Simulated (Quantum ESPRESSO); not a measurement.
# Infrared spectrum of BaLiF₃ from first principles

BaLiF₃ (space group Pm3̄m, No. 221), with a = 3.892 Å. The modes were computed with LDA in Quantum ESPRESSO (a plane-wave cutoff of 1143 eV and 6 × 6 × 6 k-points), at the computed lattice constants. Each line is drawn with a width of 8 cm⁻¹, chosen for the plot; the lines are those of transverse modes, and the longitudinal ones of polar modes lie higher.

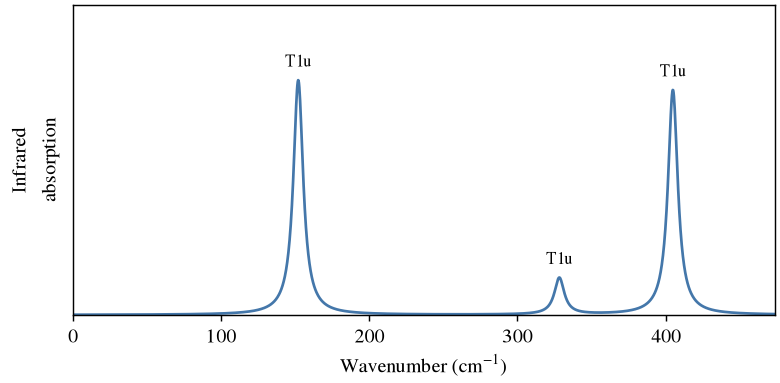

Of the 15 modes at the zone centre three are acoustic. The other 12 lie at four frequencies. In the infrared spectrum the T1u mode at 152.2 cm⁻¹ is the strongest.

| frequency (cm⁻¹) | modes | symmetry | infrared (strongest = 100) |
| --- | --- | --- | --- |
| 152.2 | 3 | T1u | 100 |
| 203.8 | 3 | T2u | 0 |
| 328.3 | 3 | T1u | 16 |
| 404.9 | 3 | T1u | 96 |

The structure is taken as given: this run doesn't tell whether it is the form that the compound takes at room conditions.

Measured cost of this study's runs, whether or not they are used above (LDA, BaLiF3, 5 atoms, k-mesh 6×6×6, cutoff 84 Ry), on shared hosts:

| program | run | hardware | wall time |
| --- | --- | --- | --- |
| Quantum ESPRESSO's pw.x | SCF | 4 MPI ranks of AMD EPYC 9R45 (Zen 5) | 5.2 s |
| Quantum ESPRESSO's ph.x | phonons by linear response | 4 MPI ranks of AMD EPYC 9R45 (Zen 5) | 5.9 min |
| Quantum ESPRESSO's dynmat.x | zone-centre modes, IR and Raman | 1 thread of AMD EPYC 9R45 (Zen 5) | 0.58 s |

Each time is that of one step. Some steps read the files of earlier runs, which need not all be listed here.

[This study's Quantum ESPRESSO runs used a patched development version (8.0dev).]
